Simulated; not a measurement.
**C3H9NSi: reading failed and doubtful runs**

Aim: try 3 inputs for C3H9NSi as typed, read how each ends, and find what has to change.

Computed with an electronic-structure code, Gaussian basis. Level: the settings change from run to run.

## Step 1: The relaxed structure

The structure was relaxed beforehand with PBE0-D4 in a triple-zeta def2 set.

SMILES `C/C=N\[SiH2]C`, 14 atoms, charge 0, spin multiplicity 1.

Atoms are counted from 1 here; the program's logs count them from 0.

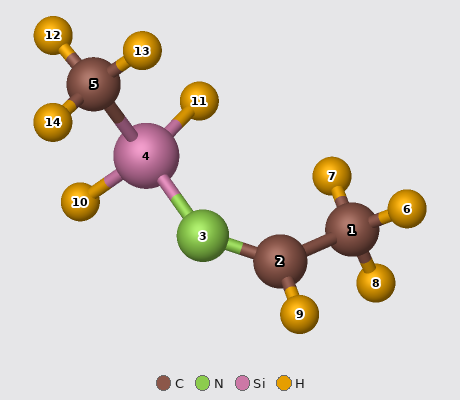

The geometry (carbon brown, nitrogen green, silicon pink, hydrogen amber); atoms are numbered from 1 in the order of the file.

## Step 2: Attempt 1

File in.yaml:

```yaml
crystal:
  periodic: [true, true, true]
  atoms:
    - {symbol: C, position_ang: [-1.718614, 1.232351, 0.963030]}
    - {symbol: C, position_ang: [-0.940066, 1.370736, -0.306777]}
    - {symbol: N, position_ang: [-0.181347, 0.532055, -0.857053]}
    - {symbol: Si, position_ang: [0.306418, -1.075340, -0.430509]}
    - {symbol: C, position_ang: [2.168330, -1.131441, -0.450715]}
    - {symbol: H, position_ang: [-1.448141, 2.038336, 1.652505]}
    - {symbol: H, position_ang: [-1.554209, 0.270358, 1.447351]}
    - {symbol: H, position_ang: [-2.786161, 1.351867, 0.751387]}
    - {symbol: H, position_ang: [-1.072552, 2.345247, -0.803723]}
    - {symbol: H, position_ang: [-0.264753, -1.969190, -1.473143]}
    - {symbol: H, position_ang: [-0.180071, -1.567070, 0.897943]}
    - {symbol: H, position_ang: [2.524911, -2.146359, -0.258215]}
    - {symbol: H, position_ang: [2.583071, -0.474239, 0.317302]}
    - {symbol: H, position_ang: [2.550186, -0.806509, -1.420585]}
basis:
  gaussian: {orbitals: def2-mTZVPP, point_charges: [{charge: 2.00, position_ang: [5.445, 0.542, 0.556]}]}
magnetization: {spin_polarized: true, initial_magnetization: 2}
hamiltonian: {xc: {name: B97M-V}}
accuracy: high
scf: {lower_state_search: full}
```

On the command line:

```console
$ dft run in.yaml --threads 4 --pin off --events-out ev --progress --plain --max-ram 10444MiB
```

The program printed:

```text
Error: YAML parse error: error: line 2 column 3: crystal: missing field `lattice` (a structure is typed as `lattice` and `atoms`, a molecule's as `atoms` in Å alone, or read from a run's directory, `checkpoint`)
 --> <input>:2:3
  |
1 | crystal:
2 |   periodic: [true, true, true]
  |   ^ crystal: missing field `lattice` (a structure is typed as `lattice` and `atoms`, a molecule's as `atoms` in Å alone, or read from a run's directory, `checkpoint`)
3 |   atoms:
4 |     - {symbol: C, position_ang: [-1.718614, 1.232351, 0.963030]}
  |
```

Wall time 0.05 s (4 threads of Arm Neoverse V1, shared host).

**Diagnosis.** Refused before any calculation. The molecule is marked periodic without a cell. It also asks for charge 0 and multiplicity 3, another species or state than the molecule above. To mend it, set periodic to false, or give a lattice, and remove the point charge, and set charge and spin to those of the species named.

## Step 3: Attempt 2

File in.yaml:

```yaml
crystal:
  periodic: [false, false, false]
  atoms:
    - {symbol: C, position_ang: [-1.718614, 1.232351, 0.963030]}
    - {symbol: C, position_ang: [-0.940066, 1.370736, -0.306777]}
    - {symbol: N, position_ang: [-0.181347, 0.532055, -0.857053]}
    - {symbol: Si, position_ang: [0.306418, -1.075340, -0.430509]}
    - {symbol: C, position_ang: [2.168330, -1.131441, -0.450715]}
    - {symbol: H, position_ang: [-1.448141, 2.038336, 1.652505]}
    - {symbol: H, position_ang: [-1.554209, 0.270358, 1.447351]}
    - {symbol: H, position_ang: [-2.786161, 1.351867, 0.751387]}
    - {symbol: H, position_ang: [-1.072552, 2.345247, -0.803723]}
    - {symbol: H, position_ang: [-0.264753, -1.969190, -1.473143]}
    - {symbol: H, position_ang: [-0.180071, -1.567070, 0.897943]}
    - {symbol: H, position_ang: [2.524911, -2.146359, -0.258215]}
    - {symbol: H, position_ang: [2.583071, -0.474239, 0.317302]}
    - {symbol: H, position_ang: [2.550186, -0.806509, -1.420585]}
basis:
  gaussian: {orbitals: def2-mTZVP}
total_charge: -1
magnetization: {spin_polarized: true, initial_magnetization: 1}
hamiltonian: {xc: {name: RPBE}}
multiplicity: 3
output: {forces: true}
```

Same command.

The program printed:

```text
Error: YAML parse error: error: line 23 column 1: unknown field `multiplicity`, expected one of crystal, accuracy, basis, kpoints, hamiltonian, magnetization, projection, total_charge, correlation, batch, efield, external_charges, scf, relax, neb, saddle, md, ramp, phonons, dielectric, real_time, elastic, magnetic_configurations, gw, evaluate, workflow, output, checkpoint, execution
  --> <input>:23:1
   |
21 | magnetization: {spin_polarized: true, initial_magnetization: 1}
22 | hamiltonian: {xc: {name: RPBE}}
23 | multiplicity: 3
   | ^ unknown field `multiplicity`, expected one of crystal, accuracy, basis, kpoints, hamiltonian, magnetization, projection, total_charge, correlation, batch, efield, external_charges, scf, relax, neb, saddle, md, ramp, phonons, dielectric, real_time, elastic, magnetic_configurations, gw, evaluate, workflow, output, checkpoint, execution
24 | output: {forces: true}
   |
```

Wall time 0.05 s (4 threads of Arm Neoverse V1, shared host).

**Diagnosis.** The program refused the input. The input holds a key that doesn't belong there. It also asks for charge -1 and multiplicity 2, another species or state than the molecule above. To mend it, remove the key, or spell it as the input reference has it, and set charge and spin to those of the species named.

## Step 4: Attempt 3

File in.yaml:

```yaml
crystal:
  periodic: [false, false, false]
  atoms:
    - {symbol: C, position_ang: [-1.718614, 1.232351, 0.963030]}
    - {symbol: C, position_ang: [-0.940066, 1.370736, -0.306777]}
    - {symbol: N, position_ang: [-0.181347, 0.532055, -0.857053]}
    - {symbol: Si, position_ang: [0.306418, -1.075340, -0.430509]}
    - {symbol: C, position_ang: [2.168330, -1.131441, -0.450715]}
    - {symbol: H, position_ang: [-1.448141, 2.038336, 1.652505]}
    - {symbol: H, position_ang: [-1.554209, 0.270358, 1.447351]}
    - {symbol: H, position_ang: [-2.786161, 1.351867, 0.751387]}
    - {symbol: H, position_ang: [-1.072552, 2.345247, -0.803723]}
    - {symbol: H, position_ang: [-0.264753, -1.969190, -1.473143]}
    - {symbol: H, position_ang: [-0.180071, -1.567070, 0.897943]}
    - {symbol: H, position_ang: [2.524911, -2.146359, -0.258215]}
    - {symbol: H, position_ang: [2.583071, -0.474239, 0.317302]}
    - {symbol: H, position_ang: [2.550186, -0.806509, -1.420585]}
basis:
  gaussian: {orbitals: cc-pVTZ-PP, fitting: {mean_field: def2-universal-jkfit}, point_charges: [{charge: 0.50, position_ang: [5.458, -0.165, -0.031]}]}
hamiltonian: {xc: {name: BLYP}, dispersion: d3bj}
output: {forces: true}
```

The command is unchanged.

The program printed:

```text
Functional definition: BLYP
  name "BLYP"
  cite "Becke, Phys. Rev. A 38, 3098 (1988) doi:10.1103/PhysRevA.38.3098"
  cite "Lee, Yang & Parr, Phys. Rev. B 37, 785 (1988) doi:10.1103/PhysRevB.37.785"
  parameter beta = 0.0042
  parameter a = 0.04918
  parameter b = 0.132
  parameter c = 0.2533
  parameter d = 0.349
  exchange = b88_x(beta = beta)
  correlation = lyp_c(a = a, b = b, c = c, d = d)
Error: <dir> the basis set cc-pVTZ-PP has no functions for C
```

It took 0.05 s on 4 threads of Arm Neoverse V1, shared host.

**Diagnosis.** The program refused the input. The basis set is misnamed or doesn't suit the job. Cure: name an orbital basis set that the library holds for every element here, and remove the point charge.

## Step 5: How the tries ended

| attempt | level | ended | cause | time |
| --- | --- | --- | --- | --- |
| 1 | B97M-V/def2-mTZVPP | refused | the molecule is marked periodic without a cell | 0.05 s |
| 2 | RPBE/def2-mTZVP | refused | the input holds a key that doesn't belong there | 0.05 s |
| 3 | BLYP/cc-pVTZ-PP | refused | the basis set is misnamed or doesn't suit the job | 0.05 s |

**Reading.** 3 refused. A refusal costs next to no computing time.
